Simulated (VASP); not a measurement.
Run report: MnS, geometry relaxation (part 1 of 2)

The run: geometry relaxation of MnS (Fm-3m, 4 atoms in the cell). Method and program: Kohn-Sham DFT of a periodic cell, PBE, VASP PAW PBE potentials, recommended, spin-polarised (VASP 6.6.1).

The structure derives from an entry of the Crystallography Open Database.

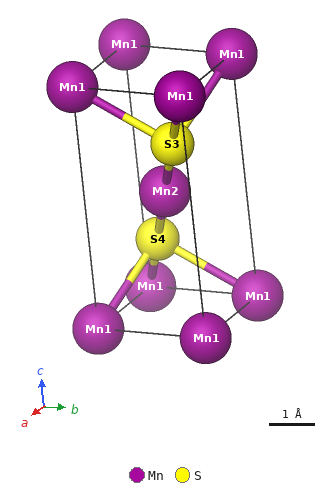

Fig. 1: The input geometry (ball-and-stick view of the reduced cell, seen slightly off an axis; atoms are numbered from 1 in the order of the input).

## INCAR
```
PREC = Accurate ; ENCUT = 520
EDIFF = 1E-7 ; ISMEAR = 0
SIGMA = 0.02 ; LREAL = False
LASPH = True ; NELM = 120
ALGO = Normal ; ISIF = 3
LWAVE = False ; LCHARG = False
ISPIN = 2 ; MAGMOM = 5 -5 0 0
LORBIT = 11 ; LMAXMIX = 4
GGA = PE ; IBRION = 2
NSW = 80 ; EDIFFG = -0.15
```

## KPOINTS
```
regular mesh
0
Gamma
  12 12 12
```

## POSCAR
```
MnS
1.0
   -2.6045000000     -2.6045000000      5.2090000000
   -5.2090000000     -2.6045000000      2.6045000000
   -2.6045000000     -5.2090000000      2.6045000000
Mn S
2 2
Direct
    0.0000000000      0.0000000000      0.0000000000
    0.5000000000      0.5000000000      0.5000000000
    1.2500000000     -0.7500000000     -0.7500000000
    1.7500000000     -0.2500000000     -0.2500000000
```

Run as:
```bash
cat potpaw_PBE.64/Mn_pv/POTCAR potpaw_PBE.64/S/POTCAR > POTCAR
mpirun -np 1 vasp_std > vasp.out
```

## OSZICAR
```
N       E                     dE             d eps       ncg     rms          rms(c)
DAV:   1     0.377354158891E+03    0.37735E+03   -0.21532E+04 18668   0.178E+03
DAV:   2     0.608672451391E+01   -0.37127E+03   -0.36671E+03 17508   0.478E+02
DAV:   3    -0.294499254220E+02   -0.35537E+02   -0.34719E+02 25338   0.133E+02
DAV:   4    -0.305728362644E+02   -0.11229E+01   -0.11160E+01 20639   0.229E+01
DAV:   5    -0.305956749189E+02   -0.22839E-01   -0.22835E-01 21954   0.385E+00    0.159E+01
DAV:   6    -0.281606987009E+02    0.24350E+01   -0.21346E+01 23694   0.427E+01    0.135E+01
DAV:   7    -0.283965667089E+02   -0.23587E+00   -0.18914E+00 20405   0.136E+01    0.800E+00
DAV:   8    -0.284119089616E+02   -0.15342E-01   -0.29978E-01 24097   0.545E+00    0.367E+00
DAV:   9    -0.284041319505E+02    0.77770E-02   -0.55101E-02 23886   0.247E+00    0.475E-01
DAV:  10    -0.284084548053E+02   -0.43229E-02   -0.51556E-03 20678   0.644E-01    0.245E-01
DAV:  11    -0.284088335887E+02   -0.37878E-03   -0.43645E-04 21448   0.166E-01    0.148E-01
DAV:  12    -0.284089376257E+02   -0.10404E-03   -0.13829E-04 20594   0.741E-02    0.779E-02
DAV:  13    -0.284089605614E+02   -0.22936E-04   -0.30296E-05 19810   0.500E-02    0.148E-02
DAV:  14    -0.284089597892E+02    0.77218E-06   -0.13176E-05 20764   0.204E-02    0.808E-03
DAV:  15    -0.284089607485E+02   -0.95933E-06   -0.10373E-06 19357   0.138E-02    0.301E-03
DAV:  16    -0.284089606949E+02    0.53621E-07   -0.54848E-08 11774   0.211E-03
   1 F= -.28408961E+02 E0= -.28408961E+02  d E =-.284090E+02  mag=     0.0000
       N       E                     dE             d eps       ncg     rms          rms(c)
DAV:   1    -0.298059661145E+02   -0.13970E+01   -0.26531E+01 20090   0.664E+01    0.114E+01
DAV:   2    -0.284258758771E+02    0.13801E+01   -0.71929E+00 20008   0.330E+01    0.890E+00
DAV:   3    -0.284832675144E+02   -0.57392E-01   -0.38333E-01 19114   0.532E+00    0.186E+00
DAV:   4    -0.284484968472E+02    0.34771E-01   -0.17194E-01 21734   0.290E+00    0.120E+00
DAV:   5    -0.284422224922E+02    0.62744E-02   -0.28310E-02 20377   0.188E+00    0.868E-01
DAV:   6    -0.284403103886E+02    0.19121E-02   -0.50241E-03 21168   0.605E-01    0.287E-01
DAV:   7    -0.284405639630E+02   -0.25357E-03   -0.48864E-04 21308   0.191E-01    0.105E-01
DAV:   8    -0.284405523069E+02    0.11656E-04   -0.14784E-04 20195   0.632E-02    0.419E-02
DAV:   9    -0.284405496874E+02    0.26194E-05   -0.29266E-05 19537   0.297E-02    0.225E-02
DAV:  10    -0.284405490676E+02    0.61979E-06   -0.38147E-06 21095   0.167E-02    0.600E-03
DAV:  11    -0.284405497831E+02   -0.71546E-06   -0.71782E-07 19300   0.806E-03    0.123E-03
DAV:  12    -0.284405499227E+02   -0.13961E-06   -0.18968E-07 11842   0.266E-03    0.784E-04
DAV:  13    -0.284405498549E+02    0.67765E-07   -0.20900E-08  9590   0.127E-03
   2 F= -.28440550E+02 E0= -.28440550E+02  d E =-.315892E-01  mag=    -0.0000
```

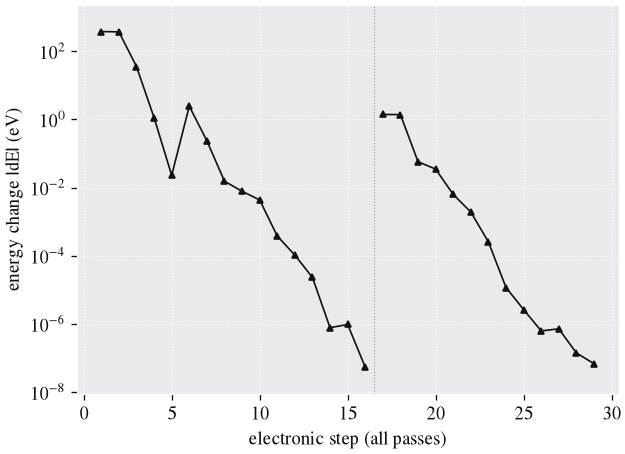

Fig. 2: Convergence of the self-consistent field: energy change |dE| against the electronic step. Each stretch between dotted lines is the SCF of one geometry step of a relaxation. The 2 ionic steps take 13 to 16 electronic steps each. The density is held fixed in the first few steps, and dE rises again when its update begins.

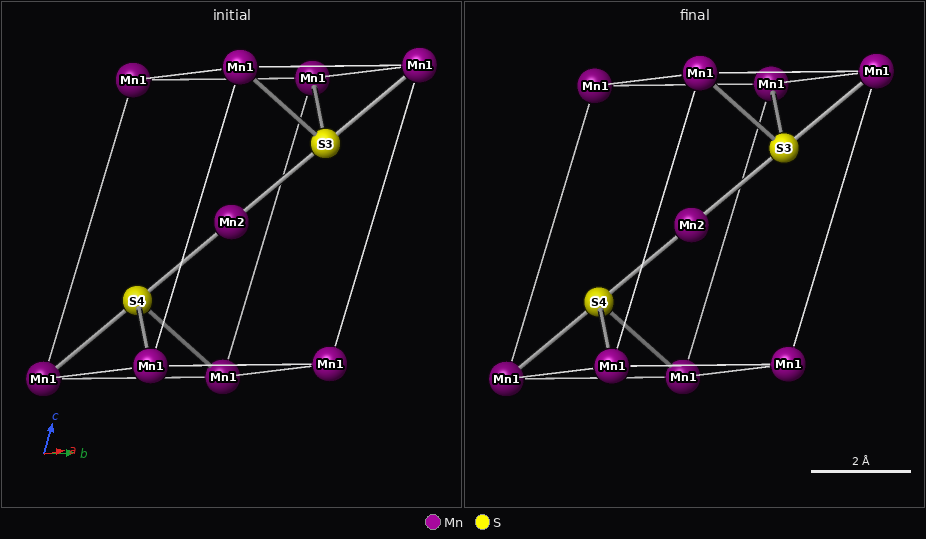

Fig. 3: Before (left) and after (right) the relaxation, at one scale (ball-and-stick view of the reduced cell, seen at an oblique angle). Over 1 geometry step the energy falls by 31.6 meV per cell of the calculation. All forces vanish by symmetry, so only the cell relaxes. The atoms keep their places relative to the cell (all moves are under 0.005 Å). The volume changes by −5.0 %, with a = b 3.683 → 3.625 Å (−1.6 %), c 6.380 → 6.259 Å (−1.9 %). Distances before and after: Mn1–S3 2.604 → 2.560 Å. The space group (tolerance 0.01 Å) goes from Fm-3m (No. 225) to R-3m (No. 166). (Atoms are counted from 1 in the order of the input.)

## Parts of OUTCAR
```
PREC = Accurate
   ENCUT = 520
   EDIFF = 1E-7
   ISMEAR = 0
   LREAL = False
   LASPH = True
   NELM = 120
   ISIF = 3
   ISPIN = 2
   LORBIT = 11
   GGA = PE
   IBRION = 2
   NSW = 80
   EDIFFG = -0.15

 ion  position               nearest neighbor table
   1  0.000  0.000  0.000-   4 2.60   4 2.60   4 2.60   3 2.60   3 2.60   3 2.60
   2  0.500  0.500  0.500-   3 2.60   3 2.60   3 2.60   4 2.60   4 2.60   4 2.60
   3  0.250  0.250  0.250-   1 2.60   1 2.60   1 2.60   2 2.60   2 2.60   2 2.60
   4  0.750  0.750  0.750-   2 2.60   2 2.60   2 2.60   1 2.60   1 2.60   1 2.60

  LATTYP: Found a trigonal (rhomboedric) cell.
 ALAT       =     6.3796960351
 COS(alpha) =     0.8333333333

  Lattice vectors:

 A1 = (  -2.6045000000,  -2.6045000000,   5.2090000000)
 A2 = (  -5.2090000000,  -2.6045000000,   2.6045000000)
 A3 = (  -2.6045000000,  -5.2090000000,   2.6045000000)

Analysis of symmetry for initial positions (statically):
=====================================================================
 Subroutine PRICEL returns following result:

  LATTYP: Found a face centered cubic cell.
 ALAT       =     5.2090000000

  Lattice vectors:

 A1 = (   2.6045000000,  -2.6045000000,   0.0000000000)
 A2 = (  -0.0000000000,  -2.6045000000,  -2.6045000000)
 A3 = (   2.6045000000,   0.0000000000,  -2.6045000000)

   2 primitive cells build up your supercell.

 Routine SETGRP: Setting up the symmetry group for a
 trigonal (rhombohedral) supercell.

 Subroutine GETGRP returns: Found 12 space group operations
 (whereof 12 operations were pure point group operations)
 out of a pool of 12 trial point group operations.

The static configuration has the point symmetry D_3d.

Analysis of symmetry for dynamics (positions and initial velocities):
=====================================================================
 Subroutine PRICEL returns following result:

  LATTYP: Found a face centered cubic cell.
 ALAT       =     5.2090000000

  Lattice vectors:

 A1 = (   2.6045000000,  -2.6045000000,   0.0000000000)
 A2 = (  -0.0000000000,  -2.6045000000,  -2.6045000000)
 A3 = (   2.6045000000,   0.0000000000,  -2.6045000000)

   2 primitive cells build up your supercell.

 Routine SETGRP: Setting up the symmetry group for a
 trigonal (rhombohedral) supercell.

 Subroutine GETGRP returns: Found 12 space group operations
 (whereof 12 operations were pure point group operations)
 out of a pool of 12 trial point group operations.

The dynamic configuration has the point symmetry D_3d.

Analysis of structural, dynamic, and magnetic symmetry:
=====================================================================
 Subroutine PRICEL returns following result:

  LATTYP: Found a face centered cubic cell.
 ALAT       =     5.2090000000

  Lattice vectors:

 A1 = (   2.6045000000,  -2.6045000000,   0.0000000000)
 A2 = (  -0.0000000000,  -2.6045000000,  -2.6045000000)
 A3 = (   2.6045000000,   0.0000000000,  -2.6045000000)

   2 primitive cells build up your supercell.

 Routine SETGRP: Setting up the symmetry group for a
 trigonal (rhombohedral) supercell.

 Subroutine GETGRP returns: Found 12 space group operations
 (whereof 12 operations were pure point group operations)
 out of a pool of 12 trial point group operations.

The overall configuration has the point symmetry D_3d.

 Subroutine INISYM returns: Found 12 space group operations
 (whereof 12 operations are pure point group operations),
 and found     2 'primitive' translations

----------------------------------------------------------------------------------------

                                     Primitive cell

  volume of cell :      35.3348

  direct lattice vectors                    reciprocal lattice vectors
     2.604500000 -2.604500000  0.000000000     0.191975427 -0.191975427  0.191975427
    -0.000000000 -2.604500000 -2.604500000    -0.191975427 -0.191975427 -0.191975427
     2.604500000  0.000000000 -2.604500000     0.191975427  0.191975427 -0.191975427

  length of vectors
     3.683319223  3.683319223  3.683319223     0.332511194  0.332511194  0.332511194

  position of ions in fractional coordinates (direct lattice)
     0.000000000  0.000000000  0.000000000
     0.500000000  0.500000000  0.500000000

  ion indices of the primitive-cell ions
   primitive index   ion index
                 1           1
                 2           3

----------------------------------------------------------------------------------------

 KPOINTS: regular mesh

Automatic generation of k-mesh.
 Grid dimensions read from file:
 generate k-points for:   12   12   12

 Generating k-lattice:

  Cartesian coordinates                     Fractional coordinates (reciprocal lattice)
     0.007998976  0.007998976  0.023996928     0.083333333  0.000000000  0.000000000
    -0.023996928  0.007998976 -0.007998976     0.000000000  0.083333333  0.000000000
     0.007998976 -0.023996928 -0.007998976     0.000000000  0.000000000  0.083333333

  Length of vectors
     0.026529603  0.026529603  0.026529603

  Shift w.r.t. Gamma in fractional coordinates (k-lattice)
     0.000000000  0.000000000  0.000000000

 Subroutine IBZKPT returns following result:
 ===========================================

 Found    189 irreducible k-points:

 Following reciprocal coordinates:
            Coordinates               Weight
  0.000000  0.000000  0.000000      1.000000
  0.083333  0.000000  0.000000      6.000000
  0.166667  0.000000  0.000000      6.000000
  0.250000  0.000000  0.000000      6.000000
  0.333333  0.000000  0.000000      6.000000
  0.416667  0.000000  0.000000      6.000000
  0.500000  0.000000  0.000000      3.000000
  0.083333  0.083333  0.000000      6.000000
  0.166667  0.083333  0.000000     12.000000
  0.250000  0.083333  0.000000     12.000000
  0.333333  0.083333 -0.000000     12.000000
  0.416667  0.083333 -0.000000     12.000000
  0.500000  0.083333  0.000000     12.000000
 -0.416667  0.083333  0.000000     12.000000
 -0.333333  0.083333 -0.000000     12.000000
 -0.250000  0.083333 -0.000000     12.000000
 -0.166667  0.083333  0.000000     12.000000
 -0.083333  0.083333  0.000000      6.000000
  0.166667  0.166667  0.000000      6.000000
  0.250000  0.166667  0.000000     12.000000
  0.333333  0.166667  0.000000     12.000000
  0.416667  0.166667  0.000000     12.000000
  0.500000  0.166667 -0.000000     12.000000
 -0.416667  0.166667  0.000000     12.000000
 [... further k-points ...]
   k-points           NKPTS =    189   k-points in BZ     NKDIM =    189   number of bands    NBANDS=     23
   number of dos      NEDOS =    301   number of ions     NIONS =      4
   total plane-waves  NPLWV = 110592
   dimension x,y,z NGX =    48 NGY =   48 NGZ =   48
   dimension x,y,z NGXF=    96 NGYF=   96 NGZF=   96
   ions per type =               2   2
   NGX,Y,Z   is equivalent  to a cutoff of  12.51, 12.51, 12.51 a.u.
   NGXF,Y,Z  is equivalent  to a cutoff of  25.02, 25.02, 25.02 a.u.
 SYSTEM =  unknown system
   PREC   = accura    normal or accurate (medium, high low for compatibility)
   ISTART =      0    job   : 0-new  1-cont  2-samecut
   ICHARG =      2    charge: 1-file 2-atom 10-const
   ISPIN  =      2    spin polarized calculation?
   LNONCOLLINEAR =      F non collinear calculations
   LSORBIT =      F    spin-orbit coupling
   LASPH  =      T    aspherical Exc in radial PAW
   ENCUT  =  520.0 eV  38.22 Ry    6.18 a.u.  11.86 11.86 11.86*2*pi/ulx,y,z
   NELM   =    120;   NELMIN=  2; NELMDL= -5     # of ELM steps
   EDIFF  = 0.1E-06   stopping-criterion for ELM
   LREAL  =      F    real-space projection
   EDIFFG = -.1E+00   stopping-criterion for IOM
   NSW    =     80    number of steps for IOM
   IBRION =      2    ionic relax: 0-MD 1-quasi-New 2-CG
   NFREE  =      1    steps in history (QN), initial steepest desc. (CG)
   ISIF   =      3    stress and relaxation
   ISYM   =      2    0-nonsym 1-usesym 2-fastsym
   POTIM  = 0.5000    time-step for ionic-motion
   TEBEG  =    0.0;   TEEND  =   0.0 temperature during run
   PSTRESS=    0.0 pullay stress
   NELECT =      38.0000    total number of electrons
   NUPDOWN=      -1.0000    fix difference up-down
   EMIN   =  10.00;   EMAX   =-10.00  energy-range for DOS
   EFERMI =   0.00;   METHOD = LEGACY
   ISMEAR =     0;   SIGMA  =   0.02  broadening in eV -4-tet -1-fermi 0-gaus
   EFERMI_NEDOS =   21; number of points for ismear=-14 and -15
   IALGO  =     38    algorithm
   IMIX   =      4    mixing-type and parameters
     AMIX     =   0.40;   BMIX     =  1.00
     AMIX_MAG =   1.60;   BMIX_MAG =  1.00
  volume/ion in A,a.u.               =      17.67       119.23
  Fermi-wavevector in a.u.,A,eV,Ry     =   1.331246  2.515690 24.112464  1.772216
  Thomas-Fermi vector in A             =   2.460272
   LORBIT       =     11    0 simple, 1 ext, 2 COOP (PROOUT), +10 PAW based schemes
   GGA     = PE    functional components
   LHFCALC =     F    Hartree Fock is set to
   AEXX    =    0.0000 exact exchange contribution
   IVDW    =     0    specifies the selected vdW correction
   LEPSILON=     F    determine dielectric tensor
   LRPA    =     F    only Hartree local field effects (RPA)
 conjugate gradient relaxation of ions
 spin polarized calculation
 Gauss-broadening in eV      SIGMA  =   0.02
  energy-cutoff  :      520.00
  volume of cell :       70.67
 maximum number of plane-waves:      1919
   NGX = 23   NGY = 23   NGZ = 23

--------------------------------------- Ionic step        1  -------------------------------------------

 number of electron      38.0000015 magnetization       0.0000000

 number of electron      38.0000015 magnetization      -0.0000000

 Free energy of the ion-electron system (eV)
  ---------------------------------------------------
  ext. energy  EPLUGINS =         0.00000000
  ---------------------------------------------------
  free energy    TOTEN  =       -28.40896069 eV

  energy without entropy =      -28.40896069  energy(sigma->0) =      -28.40896069

------------------------ aborting loop because EDIFF is reached ----------------------------------------

  FORCE on cell =-STRESS in cart. coord.  units (eV):
  Direction    XX          YY          ZZ          XY          YZ          ZX
  --------------------------------------------------------------------------------------
  -------------------------------------------------------------------------------------
  Total       -1.4075097     -1.4075097     -1.4075097     -0.0973271      0.0973271      0.0973271
  in kB      -31.9101538    -31.9101538    -31.9101538     -2.2065379      2.2065379      2.2065379
  external PRESSURE =     -31.9101538 kB  Pullay stress =       0.0000000 kB

 VOLUME and BASIS-vectors are now :
```

Run time: the PBE cell relaxation behind this (4 atoms in its input) took 29 min of wall time on one MPI rank of Intel Xeon Platinum 8488C (Sapphire Rapids). The host was shared, so the time is rough.
